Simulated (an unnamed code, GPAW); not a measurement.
## CoAsS3 (model structure): what the settings do to the optical spectrum

How far do the settings move the optical read-outs of CoAsS3 (model structure)? The structure is a model built here, which may or may not match a known phase. It was built so: All Bi replaced by As and O replaced by S in the P4mm structure of CoBiO3. The cell is first relaxed with the unnamed code.

Method: DFT, LDA, plane-wave PAW (GPAW data sets), scalar-relativistic, RPA, optical limit, in GPAW 26.7.0.

**1. The starting structure**

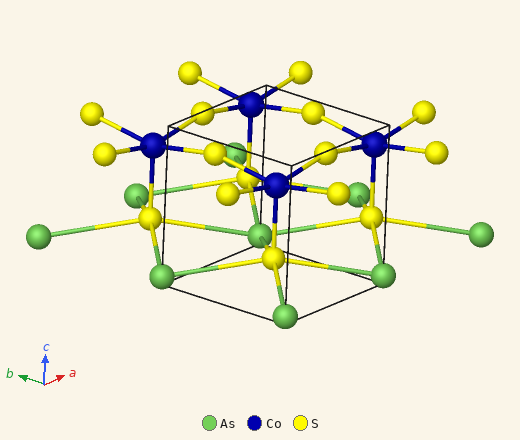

Start, viewed from a free direction; arsenic green, cobalt blue, sulfur yellow. 2×2×1 cells are drawn. Some periodic images of atoms are drawn too.

**2. Relaxation**

The structure was built or cut out here, so it is relaxed before any spectrum is computed.

This step: DFT, LDA, plane-wave PAW, default files, scalar-relativistic, relaxation (unnamed code).

The input, input.yaml:

```yaml
crystal:
  lattice:
    - [4.34939303, 0.0, 0.0]
    - [0.0, 4.34939303, 0.0]
    - [0.0, 0.0, 4.69551429]
  atoms:
    - { symbol: As, position: [0.0, 0.0, 0.05095533] }
    - { symbol: Co, position: [0.5, 0.5, 0.62280656], spin: 2.0 }
    - { symbol: S, position: [0.0, 0.5, 0.69608487] }
    - { symbol: S, position: [0.5, 0.5, 0.16257231] }
    - { symbol: S, position: [0.5, 0.0, 0.69608487] }
magnetization:
  spin_polarized: true
kpoints:
  mp_grid: { grid: [5, 5, 5] }
scf:
  occupations: { method: fermi_dirac, width: 0.05 }
hamiltonian:
  xc: lda
output:
  forces: true
  stress: true
relax:
  f_tol: 0.02
  max_steps: 50
  cell: {}
```

Run with:

```
$ dft run input.yaml --threads 1 --pin off --max-ram 4096MiB --backend cpu --events-out ev --progress --plain --runs-dir out
```

Numbers of over 12 decimals in the logs are rounded to 6 here.

Output:

```text
Engine: dft, aarch64-unknown-linux-gnu
Pseudopotentials: kind: paw
Pseudopotential: As, paw, valence charge 15, recommended cutoff 420 eV (normal), As.paw
Pseudopotential: Co, paw, valence charge 17, recommended cutoff 420 eV (normal), Co.paw
Pseudopotential: S, paw, valence charge 6, recommended cutoff 420 eV (normal), S.paw
Functional definition: SPW92
[...]
cell:  # Å, volume = 87.1672 Å³
    - [4.121834, 0, 0]
    - [0, 4.121834, 0.0]
    - [0, 0.0, 5.130647]
  atoms:
    - { symbol: As, position: [0, 0, -0.014767] }
    - { symbol: Co, position: [0.5, 0.5, 0.594951] }
    - { symbol: S, position: [0, 0.5, 0.729362] }
    - { symbol: S, position: [0.5, 0.5, 0.189596] }
    - { symbol: S, position: [0.5, 0, 0.729362] }
[key lines of the parts left out:]
SCF converged after 9 iterations
Magnetization: -0.0000 μB (25.0000 up, 25.0000 down)
Free energy (F): -12445.388352 eV
Fermi energy:    9.055740 eV
P = ⅓ Tr σ = -0.0059 GPa (-0.059 kbar)
```

The job ended after 3.3 min (1 thread of Arm Neoverse V2, shared host; peak memory 0.37 GiB).

Relaxation path:

| step | energy less that of the first step (eV) | largest force component (eV/Å) | pressure (GPa) | volume (Å³) |
| --- | --- | --- | --- | --- |
| 1 | 0.0000 | 2.1680 | -8.27 | 88.83 |
| 2 | -0.8096 | 0.8136 | -2.63 | 84.91 |
| 3 | -0.8414 | 0.9228 | 2.09 | 83.11 |
| 4 | -0.8923 | 0.3887 | 1.31 | 83.29 |
| 5 | -0.9303 | 0.1612 | 0.35 | 84.71 |
| 6 | -0.9520 | 0.4584 | -1.74 | 87.33 |
| 7 | -0.9335 | 0.6063 | -0.80 | 88.70 |
| 8 | -0.9721 | 0.0555 | -0.06 | 86.97 |
| 9 | -0.9728 | 0.0296 | 0.22 | 86.73 |
| 10 | -0.9729 | 0.0153 | -0.03 | 86.98 |
| 11 | -0.9729 | 0.0114 | -0.02 | 86.92 |
| 12* | -0.9769 | 0.0154 | 0.09 | 86.92 |
| 13 | -0.9772 | 0.0055 | -0.01 | 87.17 |
| 14* | -0.9772 | 0.0055 | -0.01 | 87.17 |

Relaxation steps marked * repeat the geometry before them on a plane-wave basis chosen anew for their cell, so energy and pressure can jump there. Relaxation step 7 was tried and not accepted.

Forces are held to the 8 operations that the run works with; a distortion that breaks them can't arise in this run.

| conventional cell, symmetrised | before | after | change |
| --- | --- | --- | --- |
| a (Å) | 4.349 | 4.122 | -5.2 % |
| b (Å) | 4.349 | 4.122 | -5.2 % |
| c (Å) | 4.696 | 5.131 | +9.3 % |
| volume (Å³/atom) | 17.77 | 17.43 | -1.9 % |

The atoms that moved most (Å, as changes of fractional coordinates times the final cell):

| atom | dx | dy | dz | length |
| --- | --- | --- | --- | --- |
| As1 | 0.000 | 0.000 | -0.337 | 0.337 |
| S3 | 0.000 | 0.000 | 0.171 | 0.171 |
| S5 | 0.000 | 0.000 | 0.171 | 0.171 |
| Co2 | 0.000 | 0.000 | -0.143 | 0.143 |
| S4 | 0.000 | 0.000 | 0.139 | 0.139 |

Final coordinates:

```
As Co S
1.0
     4.12183    0.00000    0.00000
     0.00000    4.12183    0.00000
     0.00000    0.00000    5.13065
As Co S
1 1 3
Direct
  0.00000 0.00000 0.98523
  0.50000 0.50000 0.59495
  0.00000 0.50000 0.72936
  0.50000 0.50000 0.18960
  0.50000 0.00000 0.72936
```

The relaxation ends with a largest force component of 0.0055 eV/Å and a pressure of -0.01 GPa. The starting moments have collapsed: the run ends non-magnetic.

**3. Ground state**

First the ground state: is it a metal or has it a gap?

This step: DFT, LDA, plane-wave PAW (GPAW data sets), scalar-relativistic, ground state (GPAW 26.7.0).

The input, gs.py:

```python
from ase import Atoms
from ase.dft.bandgap import bandgap
from gpaw import GPAW, PW, FermiDirac

atoms = Atoms(['As', 'Co', 'S', 'S', 'S'],
              cell=[[4.12183411, 0.00000000, 0.00000000],
                    [0.00000000, 4.12183411, 0.00000000],
                    [0.00000000, 0.00000000, 5.13064714]],
              scaled_positions=[[1.00000000, 0.00000000, 0.98523299],
                                [0.50000000, 0.50000000, 0.59495066],
                                [0.00000000, 0.50000000, 0.72936195],
                                [0.50000000, 0.50000000, 0.18959638],
                                [0.50000000, 0.00000000, 0.72936195]],
              pbc=[True, True, True])
atoms.set_initial_magnetic_moments([0.0, 2.0, 0.0, 0.0, 0.0])
atoms.calc = GPAW(mode=PW(500), xc='LDA', kpts={'size': (6, 6, 5), 'gamma': True},
                  occupations=FermiDirac(0.05), maxiter=150, txt='gs.txt')
print('energy (eV)', atoms.get_potential_energy())
print('Fermi level (eV)', atoms.calc.get_fermi_level())
print('valence electrons', atoms.calc.get_number_of_electrons())
print('gap (eV)', bandgap(atoms.calc, output=None)[0])
print('direct gap (eV)', bandgap(atoms.calc, direct=True, output=None)[0])
print('moments', atoms.get_magnetic_moments().round(3).tolist())
atoms.calc.write('gs.gpw')
```

Run with:

```
$ OMP_NUM_THREADS=1 python gs.py
```

Output:

```text
__  _  _
 | _ |_)|_||  |
 |__||  | ||/\| - 26.7.0

Versions:
  Python: 3.12.14
  ASE:    3.29.0
  Numpy:  2.5.5
  Scipy:  1.18.1
  Libxc:  7.0.0

Input parameters:
  mode=PW(ecut=500.0),
  kpts=MonkhorstPack(size=(6, 6, 5), gamma=True),
  maxiter=150,
  occupations=Occupations(name='fermi-dirac', width=0.05, fixmagmom=False),
  xc=XC(name='LDA')

Diagonalizing LCAO Hamiltonian
Converting LCAO to pw mode
    .---------.
[...]
|         22 |        12.568 |     0.000 |        12.568 |     0.000 |
|        ... |               |           |               |           |
|         24 |        14.468 |     0.000 |        14.468 |     0.000 |

No gap
No difference between direct/indirect transitions

--- standard output ---
energy (eV) -29.085905
Fermi level (eV) 6.646850
valence electrons 32.0
gap (eV) 0.0
direct gap (eV) 0.0
moments [-0.0, 0.0, 0.0, 0.0, 0.0]
[key lines of the parts left out:]
Converged in 14 steps
Free energy:     -29.097624
dipole moment: (-27.023113, -27.023113, 14.991008)  # |e|*Ang
```

Read-outs, printed or worked out from the files:

```
energy       : -29.09 eV
Fermi energy : 6.647 eV
electrons    : 32
```

There are states at the Fermi level within the smearing, so the occupations stay smeared and the carriers get a Drude term.

**4. Bands for the response**

The response needs many more empty bands than the density does.

This step: DFT, LDA, plane-wave PAW (GPAW data sets), scalar-relativistic, bands at fixed density (GPAW 26.7.0).

The input, nscf.py:

```python
from ase.dft.bandgap import bandgap
from gpaw import GPAW, FermiDirac

calc = GPAW('gs.gpw').fixed_density(kpts={'size': (8, 8, 6), 'gamma': True}, nbands=52, convergence={'bands': 46},
                                    occupations=FermiDirac(0.05), txt='nscf.txt')
print('gap (eV)', bandgap(calc, output=None)[0])
print('direct gap (eV)', bandgap(calc, direct=True, output=None)[0])
print('top band over the Fermi level (eV)', min(calc.get_eigenvalues(kpt=k)[45] for k in range(len(calc.get_ibz_k_points()))) - calc.get_fermi_level())
calc.write('full.gpw', mode='all')
```

Run with:

```
$ OMP_NUM_THREADS=1 python nscf.py
```

Output:

```text
Diagonalizing LCAO Hamiltonian
Converting LCAO to pw mode
convergence criteria:
- Maximum integral of absolute [eigenst]ate change: 4e-08 eV^2 / valence electron
maximum number of iterations: 150

SCF iterations
|iter     |      energy | eigst |  dens |  magmom |
|iter:   1||             | +3.33 |       |  +0.0003|
|iter:   2||             | +2.14 |       |  +0.0003|
|iter:   3||             | +1.31 |       |  +0.0003|
[...]
|iter:  20||             | -7.13 |       |  +0.0003|
|iter:  21||             | -7.30 |       |  +0.0003|
|iter:  22||             | -7.53c|       |  +0.0003|
SCF steps: 22
  __  _  _
 | _ |_)|_||  |
 |__||  | ||/\| - 26.7.0

Versions:
  Python: 3.12.14
  ASE:    3.29.0
  Numpy:  2.5.5
  Scipy:  1.18.1
  Libxc:  7.0.0

Input parameters:
  mode=PW(ecut=500.0),
  convergence={'bands': 46},
  gpts=array([24, 24, 27]),
  kpts=MonkhorstPack(size=(8, 8, 6), gamma=True),
  maxiter=150,
  nbands=52,
  occupations=Occupations(name='fermi-dirac', width=0.05, fixmagmom=False),
  parallel={},
  xc=XC(name='LDA')

--- standard output ---
gap (eV) 0.0
direct gap (eV) 0.0
top band over the Fermi level (eV) 19.924404
```

**5. Dielectric function, RPA**

Local fields let the induced charge screen the field inside the cell, which as a rule lowers ε, most along directions where the density is uneven.

This step: DFT, LDA, plane-wave PAW (GPAW data sets), scalar-relativistic, RPA, optical limit (GPAW 26.7.0).

The input, df.py:

```python
from gpaw.response.df import DielectricFunction

df = DielectricFunction('full.gpw', frequencies={'type': 'nonlinear', 'domega0': 0.03, 'omega2': 8},
                        ecut=50,
                        eta=0.2,
                        nbands=46,
                        rate=0.1,
                        txt='df.txt')
for direction in ['x', 'z']:
    df.get_dielectric_function(xc='RPA', direction=direction, filename=f'df_{direction}.csv')
```

Run with:

```
$ OMP_NUM_THREADS=1 python df.py
```

Output:

```text
Using integrator: PointIntegrator
NonLinearFrequencyDescriptor(from 0.000 to 39.119 eV, 432 points)
Nonperiodic BCs:  [False False False]
Using integrator: PointIntegrator
NonLinearFrequencyDescriptor(from 0.000 to 39.119 eV, 432 points)
Nonperiodic BCs:  [False False False]
Using integrator: PointIntegrator

Calculating chi0 body with:
    Ground state adapter containing:
    Number of spins: 2
    Number of kpoints: 384
    Number of irreducible kpoints: 60
    Number of completely occupied states: 13
    Number of partially occupied states: 18

[...]
Integral kind: spectral function wings

Calculating drude chi0 with:
    Number of frequency points:432
    Plasma frequency decay rate: 0.1 eV

    Ground state adapter containing:
    Number of spins: 2
    Number of kpoints: 384
    Number of irreducible kpoints: 60
    Number of completely occupied states: 13
    Number of partially occupied states: 18

Symmetries of q_c:
    Direct symmetries (Uq -> q): 8
    Indirect symmetries (TUq -> q): 8
In total 16 allowed symmetries.

60 groups of equivalent kpoints. 84.375% reduction.

Integral kind: intraband
Plasma frequency:
[[2.12+0.j 0.  +0.j 0.  +0.j]
 [0.  +0.j 2.12+0.j 0.  +0.j]
 [0.  +0.j 0.  +0.j 3.96-0.j]]
```

Sum at mesh points, not converged in k. Table of Im ε by photon energy; read off at these points:

| photon energy (eV) | E ∥ x | E ∥ z |
| --- | --- | --- |
| 1.0 | 27.3 | 31.2 |
| 2.0 | 14.2 | 10.6 |
| 3.0 | 16.0 | 9.35 |
| 3.4 | 16.8 | 8.85 |
| 4.0 | 12.4 | 7.41 |
| 5.0 | 7.09 | 3.35 |
| 6.0 | 4.52 | 2.06 |
| 7.0 | 3.20 | 3.49 |
| 8.0 | 3.31 | 3.63 |
| 9.0 | 3.86 | 3.66 |
| 10.0 | 3.11 | 3.50 |
| 11.0 | 2.11 | 3.27 |
| 12.0 | 1.71 | 2.42 |
| 13.0 | 1.56 | 1.99 |
| 14.0 | 1.28 | 1.67 |
| 15.0 | 0.967 | 1.35 |
| 16.0 | 0.812 | 1.13 |
| 17.0 | 0.645 | 0.929 |
| 18.0 | 0.543 | 0.817 |
| 19.0 | 0.480 | 0.740 |

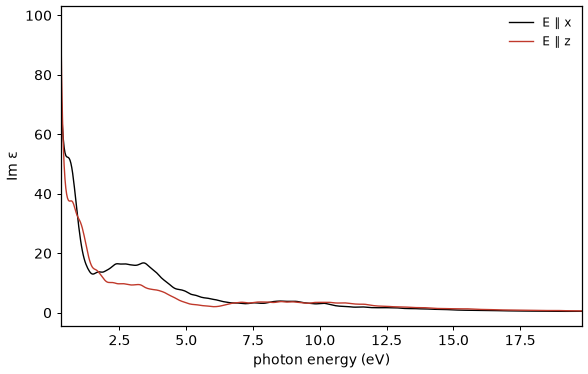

Im ε against photon energy.

The Im ε (E ∥ x) has a distinct peak at 3.38 eV. 

**6. Tetrahedron sum**

Tetrahedron integration interpolates energies linearly between mesh points.

Edit df.py of step 5 so:

```diff
@@ -6,5 +6,6 @@
                         nbands=46,
+                        integrationmode='tetrahedron integration',
                         rate=0.1,
                         txt='df.txt')
-for direction in ['x', 'z']:
+for direction in ['x']:
     df.get_dielectric_function(xc='RPA', direction=direction, filename=f'df_{direction}.csv')
```

Run with:

```
$ OMP_NUM_THREADS=1 python df.py
```

Output:

```text
Using integrator: TetrahedronIntegrator
NonLinearFrequencyDescriptor(from 0.000 to 39.119 eV, 432 points)
Nonperiodic BCs:  [False False False]
Using integrator: TetrahedronIntegrator
NonLinearFrequencyDescriptor(from 0.000 to 39.119 eV, 432 points)
Nonperiodic BCs:  [False False False]
Using integrator: TetrahedronIntegrator

Calculating chi0 body with:
    Ground state adapter containing:
    Number of spins: 2
    Number of kpoints: 384
    Number of irreducible kpoints: 60
    Number of completely occupied states: 13
    Number of partially occupied states: 18

[...]
In total 16 allowed symmetries.

60 groups of equivalent kpoints. 84.375% reduction.

Calculating drude chi0 with:
    Number of frequency points:432
    Plasma frequency decay rate: 0.1 eV

    Ground state adapter containing:
    Number of spins: 2
    Number of kpoints: 384
    Number of irreducible kpoints: 60
    Number of completely occupied states: 13
    Number of partially occupied states: 18

Symmetries of q_c:
    Direct symmetries (Uq -> q): 8
    Indirect symmetries (TUq -> q): 8
In total 16 allowed symmetries.

60 groups of equivalent kpoints. 84.375% reduction.

Plasma frequency:
[[2.63+0.j 0.  +0.j 0.  -0.j]
 [0.  +0.j 2.63+0.j 0.  +0.j]
 [0.  +0.j 0.  +0.j 3.6 +0.j]]
```

The tetrahedron sum gives smoother curves; where it departs from the point sum, at least one of the two isn't converged on this mesh.

The Im ε has structure finer than the step of the table below, so its rows give means over 2 eV, whole bins alone (the curve runs from 0.305 to 19.8 eV). Peaks (eV: height): base run 3.4: 16.8; tetrahedron sum 2.7: 17.6.

The runs together. Table of Im ε by photon energy; means over each step:

| photon energy (eV) | base run | tetrahedron sum |
| --- | --- | --- |
| 2 | 15.7 | 18.8 |
| 4 | 12.3 | 12.4 |
| 6 | 4.62 | 4.68 |
| 8 | 3.49 | 3.51 |
| 10 | 2.98 | 3.02 |
| 12 | 1.80 | 1.82 |
| 14 | 1.26 | 1.26 |
| 16 | 0.798 | 0.803 |
| 18 | 0.557 | 0.570 |

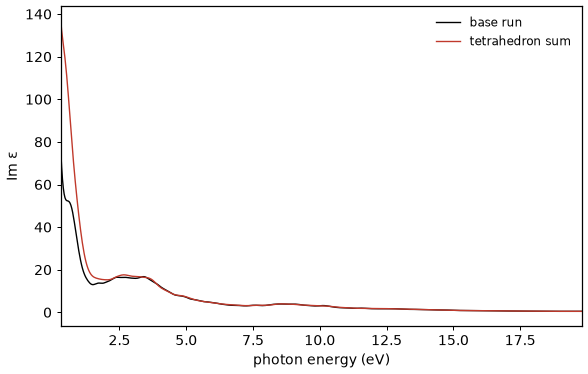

Im ε against photon energy.

**7. Carrier damping, 0.4 eV**

The carriers' scattering rate is a typed number in the Drude term.

Edit df.py of step 6 so:

```diff
@@ -6,4 +6,3 @@
                         nbands=46,
-                        integrationmode='tetrahedron integration',
-                        rate=0.1,
+                        rate=0.4,
                         txt='df.txt')
```

Run with:

```
$ OMP_NUM_THREADS=1 python df.py
```

Output:

```text
Using integrator: PointIntegrator
NonLinearFrequencyDescriptor(from 0.000 to 39.119 eV, 432 points)
Nonperiodic BCs:  [False False False]
Using integrator: PointIntegrator
NonLinearFrequencyDescriptor(from 0.000 to 39.119 eV, 432 points)
Nonperiodic BCs:  [False False False]
Using integrator: PointIntegrator

Calculating chi0 body with:
    Ground state adapter containing:
    Number of spins: 2
    Number of kpoints: 384
    Number of irreducible kpoints: 60
    Number of completely occupied states: 13
    Number of partially occupied states: 18

[...]
Integral kind: spectral function wings

Calculating drude chi0 with:
    Number of frequency points:432
    Plasma frequency decay rate: 0.4 eV

    Ground state adapter containing:
    Number of spins: 2
    Number of kpoints: 384
    Number of irreducible kpoints: 60
    Number of completely occupied states: 13
    Number of partially occupied states: 18

Symmetries of q_c:
    Direct symmetries (Uq -> q): 8
    Indirect symmetries (TUq -> q): 8
In total 16 allowed symmetries.

60 groups of equivalent kpoints. 84.375% reduction.

Integral kind: intraband
Plasma frequency:
[[2.12+0.j 0.  +0.j 0.  +0.j]
 [0.  +0.j 2.12+0.j 0.  +0.j]
 [0.  +0.j 0.  +0.j 3.96-0.j]]
```

The runs together. Im ε against photon energy; read off at these points:

| photon energy (eV) | base run | carrier damping, 0.4 eV |
| --- | --- | --- |
| 1.0 | 27.3 | - |
| 2.0 | 14.2 | 14.5 |
| 3.0 | 16.0 | 16.1 |
| 3.4 | 16.8 | 16.8 |
| 4.0 | 12.4 | 12.5 |
| 5.0 | 7.09 | 7.11 |
| 6.0 | 4.52 | 4.54 |
| 7.0 | 3.20 | 3.21 |
| 8.0 | 3.31 | 3.32 |
| 9.0 | 3.86 | 3.86 |
| 10.0 | 3.11 | 3.11 |
| 11.0 | 2.11 | 2.11 |
| 12.0 | 1.71 | 1.72 |
| 13.0 | 1.56 | 1.56 |
| 14.0 | 1.28 | 1.28 |
| 15.0 | 0.967 | 0.968 |
| 16.0 | 0.812 | 0.813 |
| 17.0 | 0.645 | 0.646 |
| 18.0 | 0.543 | 0.543 |
| 19.0 | 0.480 | 0.480 |

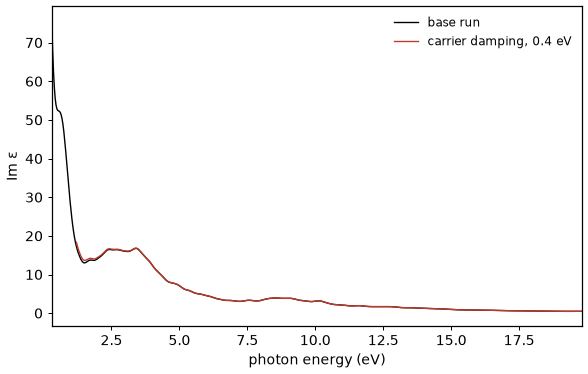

Im ε against photon energy.

The Im ε (base run) has a distinct peak at 3.38 eV. 

**8. Results**

What this shows: The carriers' damping of 0.1 eV is typed, not computed; it shapes the response at the lowest energies. The magnetic state comes from one start and need not be the lowest. The curves end at 20 eV, about where the summed bands run out. In this version of GPAW the matrix elements of the optical limit are incomplete, which can lower ε − 1 by up to a tenth where first-row anions or d states rule, and shift it by more in d metals. GPAW's carrier term has the form −ωp²/(ω + i·rate)², which damps like twice the rate and fails at low energy, so the curves leave the lowest energies out. In the base run the sum runs over mesh points 0.20 Å⁻¹ apart with no interpolation, so peaks are partly noise of the mesh, and the Drude plasma energy, a sum over the Fermi surface, isn't converged.

[Machine, clock and banner lines and Python warnings are left out of the logs.]

[Logs are printed without paths, hosts, clocks, repeated set-up lines and the standing remarks that a program may print on its own settings, such as how far it seeks lower states.]

[Hosts, paths, dates, database ids (printed as entryN), source tags and the programs' standing remarks are cut or masked in the printed files.]
